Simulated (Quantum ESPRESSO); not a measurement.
# MnSb: which magnetic order is lowest, part 2 of 2

Wanted: the moments of MnSb and the energy of each order that was tried.

Quantum ESPRESSO 7.5; PBE; plane waves with GBRV 1.5 PBE potentials, no spin-orbit coupling.

So far, absolute magnetization (μB): step 2 (run 1, typed as ferro ++) 7.64; step 3 (antiferromagnetic, Kohn–Sham states 39, start moments [3.5 …) 7.35.

The database entry behind the starting cell differs from later determinations by our own check (a about 0.5 % long), so it need not match the best structure at ambient conditions.

## (4) Run 3 (antiferro q=(0,1/2,0) +−−+)

The cell is doubled to 8 atoms to hold this order. The wavevector q is in fractions of the reciprocal vectors of the crystal's primitive cell, as the cells of these inputs are built from it; moments change sign between cells as cos(2π q·R).

Contents of pw.in:

```
&CONTROL
  calculation = 'scf'
  prefix = 'pwscf'
  outdir = './tmp'
  pseudo_dir = './pseudo'
  disk_io = 'nowf'
/
&SYSTEM
  ibrav = 0
  celldm(1) = 8
  nat = 8
  ntyp = 3
  ecutwfc = 40
  ecutrho = 280
  nbnd = 74
  occupations = 'smearing'
  smearing = 'fd'
  degauss = 0.00734986
  nspin = 2
  starting_magnetization(1) = 0.2333
  starting_magnetization(2) = -0.2333
  starting_magnetization(3) = 0
/
&ELECTRONS
  conv_thr = 1.6d-08
  electron_maxstep = 150
  mixing_beta = 0.3
/
ATOMIC_SPECIES
Mn1    54.9380 mn_pbe_v1.5.uspp.F.UPF
Mn2    54.9380 mn_pbe_v1.5.uspp.F.UPF
Sb    121.7600 sb_pbe_v1.4.uspp.F.UPF
CELL_PARAMETERS alat
   0.9802954271496    0.0000000000000    0.0000000000000
  -0.9802954271496    1.6979214862480    0.0000000000000
   0.0000000000000    0.0000000000000    1.3653271250421
ATOMIC_POSITIONS crystal
Mn1     0.0000000000    0.0000000000    0.0000000000
Mn2     0.0000000000    0.5000000000    0.0000000000
Mn2     0.0000000000    0.0000000000    0.5000000000
Mn1     0.0000000000    0.5000000000    0.5000000000
Sb      0.3333333333    0.3333333334    0.2500000000
Sb      0.3333333333    0.8333333333    0.2500000000
Sb      0.6666666667    0.1666666666    0.7500000000
Sb      0.6666666667    0.6666666666    0.7500000000
K_POINTS automatic
8 4 8 0 0 0
```

The run is started by

```bash
$ OMP_NUM_THREADS=1 mpirun -n 2 pw.x -nk 2 -in pw.in > pw.out
```

What it wrote:

```text
     [... lines left out ...]
Program PWSCF v.7.5 starts
     [... lines left out ...]
     number of atoms/cell      =            8
     [... lines left out ...]
     number of electrons       =       120.00
     number of Kohn-Sham states=           74
     kinetic-energy cutoff     =      40.0000  Ry
     charge density cutoff     =     280.0000  Ry
     scf convergence threshold =      1.6E-08
     [... lines left out ...]
      8 Sym. Ops., with inversion, found ( 4 have fractional translation)
     [... lines left out ...]
     number of k points=    65  Fermi-Dirac smearing, width (Ry)=  0.0073
     [... lines left out ...]
     iteration # 15     ecut=    40.00 Ry     beta= 0.30
     [... lines left out ...]
     Magnetic moment per site  (integrated on atomic sphere of radius R)
     atom   1 (R=0.273)  charge= 13.7163  magn=  3.4358
     atom   2 (R=0.273)  charge= 13.7163  magn= -3.4357
     atom   3 (R=0.273)  charge= 13.7163  magn= -3.4357
     atom   4 (R=0.273)  charge= 13.7163  magn=  3.4358
     atom   5 (R=0.273)  charge= 12.4879  magn= -0.0000
     atom   6 (R=0.273)  charge= 12.4879  magn= -0.0000
     atom   7 (R=0.273)  charge= 12.4879  magn= -0.0000
     atom   8 (R=0.273)  charge= 12.4879  magn= -0.0000
     [... lines left out ...]
     the Fermi energy is    12.1361 ev
!    total energy              =   -1584.62180048 Ry
     estimated scf accuracy    <          8.4E-09 Ry
     smearing contrib. (-TS)   =      -0.01335922 Ry
     [... lines left out ...]
     total magnetization       =     0.00 Bohr mag/cell
     absolute magnetization    =    14.98 Bohr mag/cell
     convergence has been achieved in  15 iterations
```

Elapsed: 13 min, on 2 MPI ranks of Arm Neoverse V1, shared host; peak memory 1.2 GiB.

Spin moment in the atom's sphere by atom:

```
atom  spin moment in the atom's sphere (μB)
 Mn1                                   3.44
 Mn2                                  -3.44
 Mn3                                  -3.44
 Mn4                                   3.44
 Sb5                                   0.00
 Sb6                                   0.00
 Sb7                                   0.00
 Sb8                                   0.00
```

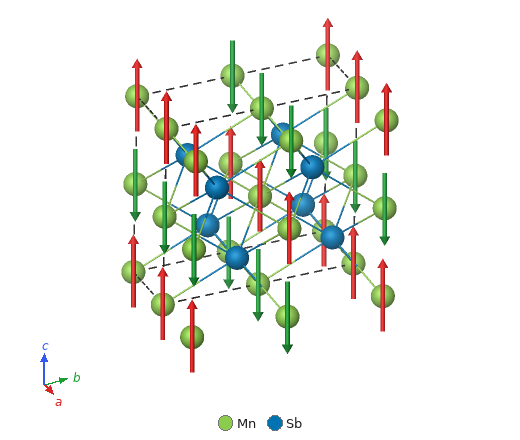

Spin moment in the atom's sphere as arrows, the longest 3.44 μB. Up and down stand for the sign. Arrows give size and sign along the axis of quantisation, drawn up and down the page. The two directions have two colours. Bonds to atoms that aren't drawn are left out. 2×1×1 cells are drawn. Some periodic images of atoms are drawn too.

Read from the output:

```
smearing term TS       : 0.1818 eV
magnetization          : 0 μB
absolute magnetization : 14.98 μB
final state            : antiferromagnetic
```

## (5) Run 4, typed as antiferro q=(0,1/2,1/2) +−+−

This order needs a doubled cell of 8 atoms.

Changes to pw.in since step 4:

```diff
@@ -35,3 +35,3 @@
   -0.9802954271496    1.6979214862480    0.0000000000000
-   0.0000000000000    0.0000000000000    1.3653271250421
+  -0.4901477135748    0.8489607431240    1.3653271250421
 ATOMIC_POSITIONS crystal
@@ -39,8 +39,8 @@
 Mn2     0.0000000000    0.5000000000    0.0000000000
-Mn2     0.0000000000    0.0000000000    0.5000000000
-Mn1     0.0000000000    0.5000000000    0.5000000000
-Sb      0.3333333333    0.3333333334    0.2500000000
-Sb      0.3333333333    0.8333333333    0.2500000000
-Sb      0.6666666667    0.1666666666    0.7500000000
-Sb      0.6666666667    0.6666666666    0.7500000000
+Mn1     0.0000000000    0.7500000000    0.5000000000
+Mn2     0.0000000000    0.2500000000    0.5000000000
+Sb      0.3333333333    0.2083333333    0.2500000000
+Sb      0.3333333333    0.7083333333    0.2500000000
+Sb      0.6666666667    0.7916666666    0.7500000000
+Sb      0.6666666667    0.2916666666    0.7500000000
 K_POINTS automatic
```

What it wrote:

```text
     [... lines left out ...]
Program PWSCF v.7.5 starts
     [... lines left out ...]
     number of atoms/cell      =            8
     [... lines left out ...]
     number of electrons       =       120.00
     number of Kohn-Sham states=           74
     kinetic-energy cutoff     =      40.0000  Ry
     charge density cutoff     =     280.0000  Ry
     scf convergence threshold =      1.6E-08
     [... lines left out ...]
      4 Sym. Ops. (no inversion) found ( 2 have fractional translation)
     [... lines left out ...]
     number of k points=    55  Fermi-Dirac smearing, width (Ry)=  0.0073
     [... lines left out ...]
     iteration # 16     ecut=    40.00 Ry     beta= 0.30
     [... lines left out ...]
     Magnetic moment per site  (integrated on atomic sphere of radius R)
     atom   1 (R=0.273)  charge= 13.7199  magn=  3.3627
     atom   2 (R=0.273)  charge= 13.7199  magn= -3.3628
     atom   3 (R=0.273)  charge= 13.7199  magn=  3.3627
     atom   4 (R=0.273)  charge= 13.7200  magn= -3.3628
     atom   5 (R=0.273)  charge= 12.4774  magn=  0.0384
     atom   6 (R=0.273)  charge= 12.4774  magn= -0.0384
     atom   7 (R=0.273)  charge= 12.4848  magn=  0.0000
     atom   8 (R=0.273)  charge= 12.4848  magn=  0.0000
     [... lines left out ...]
     the Fermi energy is    12.0584 ev
!    total energy              =   -1584.61753538 Ry
     estimated scf accuracy    <          7.4E-09 Ry
     smearing contrib. (-TS)   =      -0.01511962 Ry
     [... lines left out ...]
     total magnetization       =    -0.00 Bohr mag/cell
     absolute magnetization    =    14.60 Bohr mag/cell
     convergence has been achieved in  16 iterations
```

Run time: 13 min. Hardware: 2 MPI ranks; peak memory 1.2 GiB.

Read from the output:

```yaml
smearing_term_ts: 0.2057 eV
magnetization: 0 μB
absolute_magnetization: 14.60 μB
final_state: antiferromagnetic
largest_moment: 3.363 μB
```

## (6) Start 5: no spin polarisation

Contents of pw.in:

```
&CONTROL
  calculation = 'scf'
  prefix = 'pwscf'
  outdir = './tmp'
  pseudo_dir = './pseudo'
  disk_io = 'nowf'
/
&SYSTEM
  ibrav = 0
  celldm(1) = 8
  nat = 4
  ntyp = 2
  ecutwfc = 40
  ecutrho = 280
  nbnd = 39
  occupations = 'smearing'
  smearing = 'fd'
  degauss = 0.00734986
/
&ELECTRONS
  conv_thr = 8d-09
  electron_maxstep = 150
  mixing_beta = 0.3
/
ATOMIC_SPECIES
Mn     54.9380 mn_pbe_v1.5.uspp.F.UPF
Sb    121.7600 sb_pbe_v1.4.uspp.F.UPF
CELL_PARAMETERS alat
   0.9802954271496    0.0000000000000    0.0000000000000
  -0.4901477135748    0.8489607431240    0.0000000000000
   0.0000000000000    0.0000000000000    1.3653271250421
ATOMIC_POSITIONS crystal
Mn      0.0000000000    0.0000000000    0.0000000000
Mn      0.0000000000    0.0000000000    0.5000000000
Sb      0.3333333333    0.6666666667    0.2500000000
Sb      0.6666666667    0.3333333333    0.7500000000
K_POINTS automatic
8 8 8 0 0 0
```

What it wrote:

```text
     [... lines left out ...]
Program PWSCF v.7.5 starts
     [... lines left out ...]
     number of atoms/cell      =            4
     [... lines left out ...]
     number of electrons       =        60.00
     number of Kohn-Sham states=           39
     kinetic-energy cutoff     =      40.0000  Ry
     charge density cutoff     =     280.0000  Ry
     scf convergence threshold =      8.0E-09
     [... lines left out ...]
     24 Sym. Ops., with inversion, found (12 have fractional translation)
     [... lines left out ...]
     number of k points=    50  Fermi-Dirac smearing, width (Ry)=  0.0073
     [... lines left out ...]
     iteration # 12     ecut=    40.00 Ry     beta= 0.30
     [... lines left out ...]
     the Fermi energy is    11.6436 ev
!    total energy              =    -792.18056692 Ry
     estimated scf accuracy    <          3.1E-09 Ry
     smearing contrib. (-TS)   =      -0.02473473 Ry
     [... lines left out ...]
     convergence has been achieved in  12 iterations
```

Wall time 49 s (2 MPI ranks); peak memory 0.37 GiB; 97 s of CPU time.

Read from the output:

- smearing term TS: 0.3365 eV
- final state: non-magnetic (no spin polarisation)

## (7) An input with a fault

One input was spoiled on purpose, to see how the program answers.

Contents of pw.in:

```
&CONTROL
  calculation = 'scf'
  prefix = 'pwscf'
  outdir = './tmp'
  pseudo_dir = './pseudo'
  disk_io = 'nowf'
/
&SYSTEM
  ibrav = 0
  nat = 4
  ntyp = 2
  ecutwfc = 40
  ecutrho = 280
  nbnd = 43
  occupations = 'smearing'
  smearing = 'fd'
  degauss = 0.00734986
  nspin = 2
  starting_magnetization(1) = 0.2333
  starting_magnetization(2) = 0
/
&ELECTRONS
  conv_thr = 8d-09
  electron_maxstep = 50
  mixing_beta = 0.3
/
ATOMIC_SPECIES
Mn     54.9380 mn_pbe_v1.5.uspp.F.UPF
Sb    121.7600 sb_pbe_v1.4.uspp.F.UPF
CELL_PARAMETERS angstrom
   4.1500000000    0.0000000000    0.0000000000
  -2.0750000000    3.5940054257    0.0000000000
   0.0000000000    0.0000000000    5.7800000000
ATOMIC_POSITIONS crystal
Mn      0.0000000000    0.0000000000    0.0000000000
Mn      0.0000000000    0.0000000000    0.5000000000
Sb      0.3333333333    0.6666666667    0.2500000000
Sb      0.6666666667    0.3333333333    0.7500000000
K_POINTS automatic
1 1 1 0 0 0
```

The run is started by

```bash
$ OMP_NUM_THREADS=1 mpirun -n 2 pw.x -in pw.in > pw.out
```

What it wrote:

```text
[banner, memory and clock lines left out]
Program PWSCF v.7.5 starts

     Message from routine setup:
     using ibrav=0 with symmetry is DISCOURAGED, use correct ibrav instead

     bravais-lattice index     =            0
     lattice parameter (alat)  =       7.8424  a.u.
     unit-cell volume          =     581.7699 (a.u.)^3
     number of atoms/cell      =            4
     number of atomic types    =            2
     number of electrons       =        60.00
     number of Kohn-Sham states=           43
     kinetic-energy cutoff     =      40.0000  Ry
     charge density cutoff     =     280.0000  Ry
     scf convergence threshold =      8.0E-09
     mixing beta               =       0.3000
     number of iterations used =            8  plain     mixing
     Exchange-correlation=  SLA  PW   PBX  PBC
                           (   1   4   3   4   0   0   0)

     [... lines left out ...]
     PseudoPot. # 1 for Mn read from file:
     mn_pbe_v1.5.uspp.F.UPF
     Pseudo is Ultrasoft + core correction, Zval = 15.0

     PseudoPot. # 2 for Sb read from file:
     sb_pbe_v1.4.uspp.F.UPF
     Pseudo is Ultrasoft + core correction, Zval = 15.0

     atomic species   valence    mass     pseudopotential
     Mn               15.00    54.93800     Mn( 1.00)
     Sb               15.00   121.76000     Sb( 1.00)

     Starting magnetic structure
     atomic species   magnetization
     Mn              0.233
     Sb              0.000

     24 Sym. Ops., with inversion, found (12 have fractional translation)

   Cartesian axes

     site n.     atom                  positions (alat units)
         1        Mn     tau(   1) = (   0.0000000   0.0000000   0.0000000  )
         2        Mn     tau(   2) = (   0.0000000   0.0000000   0.6963855  )
         3        Sb     tau(   3) = (  -0.0000000   0.5773503   0.3481928  )
         4        Sb     tau(   4) = (   0.5000000   0.2886751   1.0445783  )

     number of k points=     1  Fermi-Dirac smearing, width (Ry)=  0.0073

     Dense  grid:    46007 G-vectors     FFT dimensions: (  45,  45,  60)

     Smooth grid:    19843 G-vectors     FFT dimensions: (  32,  32,  48)

     Check: negative core charge=   -0.000030
     Generating pointlists ...
     new r_m :   0.2781 (alat units)  2.1811 (a.u.) for type    1
     new r_m :   0.2781 (alat units)  2.1811 (a.u.) for type    2

     Initial potential from superposition of free atoms

     starting charge      56.9998, renormalised to      60.0000
     Starting wfcs are   44 randomized atomic wfcs

     Self-consistent Calculation

     iteration #  1     ecut=    40.00 Ry     beta= 0.30
     Davidson diagonalization with overlap
     ethr =  1.00E-02,  avg # of iterations =  4.5

     total energy              =    -787.88458428 Ry
     estimated scf accuracy    <      12.65101821 Ry

     total magnetization       =     3.01 Bohr mag/cell
     absolute magnetization    =     3.25 Bohr mag/cell

     [... further iterations left out ...]

     iteration # 20     ecut=    40.00 Ry     beta= 0.30
     Davidson diagonalization with overlap
     ethr =  4.99E-11,  avg # of iterations =  2.5

     Magnetic moment per site  (integrated on atomic sphere of radius R)
     atom   1 (R=0.278)  charge= 13.9374  magn=  1.3406
     atom   2 (R=0.278)  charge= 13.9374  magn=  1.3406
     atom   3 (R=0.278)  charge= 12.4244  magn=  0.3181
     atom   4 (R=0.278)  charge= 12.4244  magn=  0.3181

     End of self-consistent calculation

     [... lines left out ...]
     the Fermi energy is    12.8999 ev

!    total energy              =    -791.66700846 Ry
     estimated scf accuracy    <          3.0E-09 Ry
     smearing contrib. (-TS)   =      -0.01786213 Ry
     internal energy E=F+TS    =    -791.64914633 Ry

     The total energy is F=E-TS. E is the sum of the following terms:
     one-electron contribution =    -400.91092499 Ry
     hartree contribution      =     231.42717067 Ry
     xc contribution           =    -141.32442056 Ry
     ewald contribution        =    -480.84097145 Ry

     total magnetization       =     3.96 Bohr mag/cell
     absolute magnetization    =     4.01 Bohr mag/cell

     convergence has been achieved in  20 iterations
```

The job ended after 12 s (2 MPI ranks; peak memory 0.29 GiB).

The run converged, but its input is faulty, so its numbers are not to be trusted.

The fault in the input: one k-point for a small cell.

Side by side:

```
                   quantity  this run  same start on sound input  difference
        largest moment (μB)    1.3406                     3.4570       -2.12
         magnetization (μB)     3.963                      6.738       -2.78
absolute magnetization (μB)     4.009                      7.641       -3.63
```

The two runs differ clearly in the largest moment: 1.34 μB against 3.46 μB.

## (8) Ranking

An order is kept where moments of 0.15 μB or more survive with the typed signs; meshes match where a doubled cell samples the same k points as the first cell.

Orders:

```
                       start        final state  typed order kept  energy over the lowest (meV a seeded atom)  largest site moment (μB)  net moment (μB a cell of the first run)  mesh matched  CPU time (s)
                    ferro ++      ferromagnetic               yes                                           0                     3.457                                    6.738           yes         243.5
                antiferro +-  antiferromagnetic               yes                                       105.7                     3.397                                        0           yes         318.5
  antiferro q=(0,1/2,0) +--+  antiferromagnetic               yes                                        94.8                     3.436                                        0           yes          1535
antiferro q=(0,1/2,1/2) +-+-  antiferromagnetic               yes                                       109.3                     3.363                                        0           yes          1577
        no spin polarisation       non-magnetic                 -                                       981.4                         0                                        0           yes         97.26
```

## (9) Summary of results

```
lowest state found      : ferromagnetic (from ferro ++)
largest site moment     : 3.46 μB
next state with moments : antiferromagnetic, 94.8 meV a seeded atom higher
state without moments   : 981 meV a seeded atom higher
```

What this shows: Forming the moments gains more than four times the spread of the orders, as local moments do. Only these 5 starts were compared; other wavevectors, canted and longer-period orders were not. Energies are free energies at an electronic temperature of 1160 K, which lowers moments and differences where the moments are itinerant.

[Logs and program files are shortened in this print: banners, set-up blocks, solver, clock and traceback lines can be left out without a mark of their own.]

[Logs are printed without paths, hosts, clocks, repeated set-up lines and the standing remarks that a program may print on its own settings, such as how far it seeks lower states.]

[Hosts, paths, dates, database ids (printed as entryN), source tags and the programs' standing remarks are cut or masked in the printed files.]

[Where a cell is said to come from a database of computed structures, the database is the Materials Project.]
